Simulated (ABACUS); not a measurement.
Band-structure run of ZnO (part 1 of 2)

ZnO (P6₃mc, 4 atoms in the cell), computed with Kohn-Sham DFT of a periodic cell, LDA, GBRV ultrasoft 1.5 LDA, no spin polarisation (ABACUS 3.10.1).

The structure derives from an entry of the Crystallography Open Database. It belongs to a series of runs on one base structure; here: bands on the converged density.

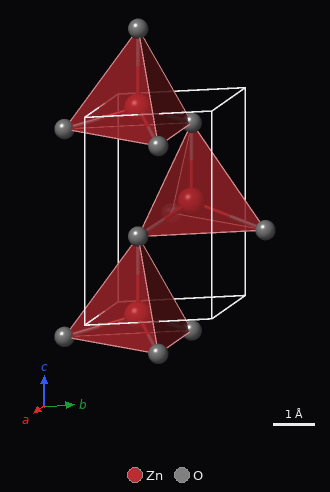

The input geometry (polyhedral view of the cell of the calculation, seen slightly off an axis; polyhedra are completed across the faces of the cell).

**Input file**
```
INPUT_PARAMETERS
suffix              ZnO
calculation         nscf
basis_type          pw
pseudo_dir          ./
symmetry            -1
dft_functional      pz
ecutwfc             40.0
pseudo_rcut         10
nspin               1
nbands              38
ks_solver           dav
smearing_method     fd
smearing_sigma      0.00367493
scf_thr             1e-08
scf_nmax            100
mixing_type         broyden
mixing_beta         0.7
ecutrho             320.0
init_chg            file
pw_diag_thr         1e-07
out_band            1
kpar                4
```

**File STRU**
```
ATOMIC_SPECIES
Zn 65.3800 zn_lda_v1.uspp.F.UPF
O 15.9990 o_lda_v1.2.uspp.F.UPF

LATTICE_CONSTANT
1.8897261246

LATTICE_VECTORS
3.2493080000 0.0000000000 0.0000000000
-1.6246540000 2.8139832727 0.0000000000
0.0000000000 0.0000000000 5.2057090000

ATOMIC_POSITIONS
Cartesian

Zn
0.0
2
1.6246540002 0.9379944241 0.0000000000 1 1 1
-0.0000000002 1.8759888486 2.6028545000 1 1 1

O
0.0
2
-0.0000000002 1.8759888486 4.5758702681 1 1 1
1.6246540002 0.9379944241 1.9730157681 1 1 1
```

**File KPT**
```
K_POINTS
12
Line
0.00000000 0.00000000 0.00000000 10 // G
0.50000000 0.00000000 0.00000000 10 // M
0.33333333 0.33333333 0.00000000 10 // K
0.00000000 0.00000000 0.00000000 10 // G
0.00000000 0.00000000 0.50000000 10 // A
0.50000000 0.00000000 0.50000000 10 // L
0.33333333 0.33333333 0.50000000 10 // H
0.00000000 0.00000000 0.50000000 1 // A
0.50000000 0.00000000 0.50000000 10 // L
0.50000000 0.00000000 0.00000000 1 // M
0.33333333 0.33333333 0.00000000 10 // K
0.33333333 0.33333333 0.50000000 1 // H
```

Hardware: 4 threads of Intel Xeon (Sapphire Rapids), 16 GiB of memory available, shared host.

Command:
```bash
OMP_NUM_THREADS=1 mpirun -np 4 abacus > log
```

**Output**
```
ABACUS v3.10.1

               Atomic-orbital Based Ab-initio Computation at UStc

 ------------------------------------------------------------------------------------

 READING GENERAL INFORMATION
                           global_out_dir = OUT.ZnO/
                           global_in_card = INPUT
                               pseudo_dir = ./
                              orbital_dir =
                                    DSIZE = 4
                                    GSIZE = 1

 READING UNITCELL INFORMATION
                                    ntype = 2
                  lattice constant (Bohr) = 1.88973
              lattice constant (Angstrom) = 1

 READING ATOM TYPE 1
                               atom label = Zn
                      L=0, number of zeta = 1
                      L=1, number of zeta = 1
                      L=2, number of zeta = 1
             number of atom for this type = 2

 READING ATOM TYPE 2
                               atom label = O
                      L=0, number of zeta = 1
                      L=1, number of zeta = 1
                      L=2, number of zeta = 1
             number of atom for this type = 2

                        TOTAL ATOM NUMBER = 4
CARTESIAN COORDINATES ( UNIT =       1.889726124600 Bohr ).
    atom                   x                   y                   z     mag                  vx                  vy                  vz
tauc_Zn1            1.6246540002        0.9379944241        0.0000000000  0.0000        0.0000000000        0.0000000000        0.0000000000
tauc_Zn2           -0.0000000002        1.8759888486        2.6028545000  0.0000        0.0000000000        0.0000000000        0.0000000000
tauc_O1           -0.0000000002        1.8759888486        4.5758702681  0.0000        0.0000000000        0.0000000000        0.0000000000
tauc_O2            1.6246540002        0.9379944241        1.9730157681  0.0000        0.0000000000        0.0000000000        0.0000000000

                          Volume (Bohr^3) = 321.21
                             Volume (A^3) = 47.5983

 Lattice vectors: (Cartesian coordinate: in unit of a_0)
             +3.24931                  +0                  +0
             -1.62465            +2.81398                  +0
                   +0                  +0            +5.20571
 Reciprocal vectors: (Cartesian coordinate: in unit of 2 pi/a_0)
            +0.307758           +0.177684                  -0
                   -0           +0.355368                  -0
                   +0                  -0           +0.192097
 The esolver type has been set to : ksdft_pw

                PAO radial cut off (Bohr) = 10

 Read in pseudopotential file is zn_lda_v1.uspp.F.UPF
                     pseudopotential type = US
          exchange-correlation functional = PZ
                 nonlocal core correction = 0
                        valence electrons = 20
                                     lmax = 2
                           number of zeta = 5
                     number of projectors = 6
                           L of projector = 0
                           L of projector = 0
                           L of projector = 1
                           L of projector = 1
                           L of projector = 2
                           L of projector = 2
                PAO radial cut off (Bohr) = 10

 Read in pseudopotential file is o_lda_v1.2.uspp.F.UPF
                     pseudopotential type = US
          exchange-correlation functional = PZ
                 nonlocal core correction = 1
                        valence electrons = 6
                                     lmax = 2
                           number of zeta = 2
                     number of projectors = 5
                           L of projector = 0
                           L of projector = 0
                           L of projector = 1
                           L of projector = 1
                           L of projector = 2
     initial pseudo atomic orbital number = 34

 SETUP THE ELECTRONS NUMBER
            electron number of element Zn = 20
      total electron number of element Zn = 40
             electron number of element O = 6
       total electron number of element O = 12
            AUTOSET number of electrons:  = 52
                           occupied bands = 26
                                   NBANDS = 38
                                   NLOCAL = 36

%%%%%%%%%%%%%%%%%%%%%%%%%%%%%%%%%%%%%%%%%%%%%%%%%%%%%%%%%%%%%%%%%%%%%%%%%%%%%%%%%%%%%%%%%%%%%%%%%%%%%%%%%%
 Warning: the number of valence electrons in pseudopotential > 12 for Zn: [Ar] 3d10 4s2
 Pseudopotentials with additional electrons can yield (more) accurate outcomes, but may be less efficient.
 If you're confident that your chosen pseudopotential is appropriate, you can safely ignore this warning.
%%%%%%%%%%%%%%%%%%%%%%%%%%%%%%%%%%%%%%%%%%%%%%%%%%%%%%%%%%%%%%%%%%%%%%%%%%%%%%%%%%%%%%%%%%%%%%%%%%%%%%%%%%

 SETUP THE PLANE WAVE BASIS
 energy cutoff for charge/potential (unit:Ry) = 160
            fft grid for charge/potential = [ 25, 25, 40 ]
                        fft grid division = [ 1, 1, 1 ]
        big fft grid for charge/potential = [ 36, 36, 60 ]
                                     nbxx = 77760
                                     nrxx = 25000

 SETUP PLANE WAVES FOR CHARGE/POTENTIAL
                    number of plane waves = 10995
                         number of sticks = 421

 PARALLEL PW FOR CHARGE/POTENTIAL
     PROC   COLUMNS(POT)             PW
        1            421          10995
 --------------- sum -------------------
        1            421          10995
                            number of |g| = 596
                                  max |g| = 14.4579
                                  min |g| = 0

 energy cutoff for dense charge/potential (unit:Ry) = 320
      fft grid for dense charge/potential = [ 36, 36, 60 ]
                                     nrxx = 77760

 SETUP PLANE WAVES FOR dense CHARGE/POTENTIAL
                    number of plane waves = 31035
                         number of sticks = 847

 PARALLEL PW FOR dense CHARGE/POTENTIAL
     PROC   COLUMNS(POT)             PW
        1            847          31035
 --------------- sum -------------------
        1            847          31035
                            number of |g| = 1493
                                  max |g| = 28.9409
                                  min |g| = 0

----------- Double Check Mixing Parameters Begin ------------
mixing_type: broyden
mixing_beta: 0.7
mixing_gg0: 1
mixing_gg0_min: 0.1
mixing_ndim: 8
----------- Double Check Mixing Parameters End ------------

 SETUP K-POINTS
                                    nspin = 1
                                   nkstot = 93
K-POINTS DIRECT COORDINATES
 KPOINTS    DIRECT_X    DIRECT_Y    DIRECT_Z  WEIGHT
       1  0.00000000  0.00000000  0.00000000  1.0000
       2  0.05000000  0.00000000  0.00000000  1.0000
       3  0.10000000  0.00000000  0.00000000  1.0000
       4  0.15000000  0.00000000  0.00000000  1.0000
       5  0.20000000  0.00000000  0.00000000  1.0000
       6  0.25000000  0.00000000  0.00000000  1.0000
       7  0.30000000  0.00000000  0.00000000  1.0000
       8  0.35000000  0.00000000  0.00000000  1.0000
       9  0.40000000  0.00000000  0.00000000  1.0000
      10  0.45000000  0.00000000  0.00000000  1.0000
      11  0.50000000  0.00000000  0.00000000  1.0000
      12  0.48333333  0.03333333  0.00000000  1.0000
      13  0.46666667  0.06666667  0.00000000  1.0000
      14  0.45000000  0.10000000  0.00000000  1.0000
      15  0.43333333  0.13333333  0.00000000  1.0000
      16  0.41666666  0.16666666  0.00000000  1.0000
      17  0.40000000  0.20000000  0.00000000  1.0000
      18  0.38333333  0.23333333  0.00000000  1.0000
      19  0.36666666  0.26666666  0.00000000  1.0000
      20  0.35000000  0.30000000  0.00000000  1.0000
      21  0.33333333  0.33333333  0.00000000  1.0000
      22  0.30000000  0.30000000  0.00000000  1.0000
      23  0.26666666  0.26666666  0.00000000  1.0000
      24  0.23333333  0.23333333  0.00000000  1.0000
      25  0.20000000  0.20000000  0.00000000  1.0000
      26  0.16666666  0.16666666  0.00000000  1.0000
      27  0.13333333  0.13333333  0.00000000  1.0000
      28  0.10000000  0.10000000  0.00000000  1.0000
      29  0.06666667  0.06666667  0.00000000  1.0000
      30  0.03333333  0.03333333  0.00000000  1.0000
[... 63 further k points ...]

           k-point number in this process = 24
       minimum distributed K point number = 23

[... K-POINTS CARTESIAN COORDINATES: 24 rows ...]

[... K-POINTS DIRECT COORDINATES: 24 rows ...]

 SETUP PLANE WAVES FOR WAVE FUNCTIONS
     energy cutoff for wavefunc (unit:Ry) = 40
              fft grid for wave functions = [ 25, 25, 40 ]
                    number of plane waves = 1809
                         number of sticks = 121

 PARALLEL PW FOR WAVE FUNCTIONS
     PROC   COLUMNS(POT)             PW
        1            121           1809
 --------------- sum -------------------
        1            121           1809

 SETUP NONLOCAL PSEUDOPOTENTIALS IN PLANE WAVE BASIS
 Zn non-local projectors:
 projector 1 L=0
 projector 2 L=0
 projector 3 L=1
 projector 4 L=1
 projector 5 L=2
 projector 6 L=2
 O non-local projectors:
 projector 1 L=0
 projector 2 L=0
 projector 3 L=1
 projector 4 L=1
 projector 5 L=2
      TOTAL NUMBER OF NONLOCAL PROJECTORS = 62

 Init Non-Local PseudoPotential table :
 Init Non-Local-Pseudopotential done.

                                     npwx = 1388

 Make real space PAO into reciprocal space.
       max mesh points in Pseudopotential = 763
     dq(describe PAO in reciprocal space) = 0.01
                                    max q = 763

 number of pseudo atomic orbitals for Zn is 5
WARNING: norm of atomic wavefunction # 4 of atomic type Zn is 0.999973, renormalized
WARNING: norm of atomic wavefunction # 5 of atomic type Zn is 0.993122, renormalized

 number of pseudo atomic orbitals for O is 2

 -------------------------------------------
 NONSELF-CONSISTENT
 -------------------------------------------
                                 init_chg = file
 try to read charge from file
 Read in the charge density: OUT.ZnO//ZnO-CHARGE-DENSITY.restart

 PW ALGORITHM --------------- ION=   1  ELEC=   1--------------------------------
 k(1/93) Iter steps (avg)=13 threshold=1e-07
 k(2/93) Iter steps (avg)=12 threshold=1e-07
 k(3/93) Iter steps (avg)=11 threshold=1e-07
 k(4/93) Iter steps (avg)=12 threshold=1e-07
 k(5/93) Iter steps (avg)=12 threshold=1e-07
 k(6/93) Iter steps (avg)=10 threshold=1e-07
 k(7/93) Iter steps (avg)=9 threshold=1e-07
 k(8/93) Iter steps (avg)=9 threshold=1e-07
 k(9/93) Iter steps (avg)=9 threshold=1e-07
 k(10/93) Iter steps (avg)=9 threshold=1e-07
 k(11/93) Iter steps (avg)=10 threshold=1e-07
 k(12/93) Iter steps (avg)=10 threshold=1e-07
 k(13/93) Iter steps (avg)=11 threshold=1e-07
 k(14/93) Iter steps (avg)=10 threshold=1e-07
 k(15/93) Iter steps (avg)=11 threshold=1e-07
 k(16/93) Iter steps (avg)=12 threshold=1e-07
 k(17/93) Iter steps (avg)=13 threshold=1e-07
 k(18/93) Iter steps (avg)=15 threshold=1e-07
 k(19/93) Iter steps (avg)=13 threshold=1e-07
 k(20/93) Iter steps (avg)=13 threshold=1e-07
 k(21/93) Iter steps (avg)=12 threshold=1e-07
 k(22/93) Iter steps (avg)=12 threshold=1e-07
 k(23/93) Iter steps (avg)=14 threshold=1e-07
 k(24/93) Iter steps (avg)=15 threshold=1e-07
[... levels at 24 k points of this process ...]

 Density error is 0.00000000000
                          Error Threshold = 1.00000000000e-07
```

The ABACUS run behind this: 4 atoms in its input, one SCF iteration, on 4 MPI ranks of Intel Xeon Platinum 8488C (Sapphire Rapids).
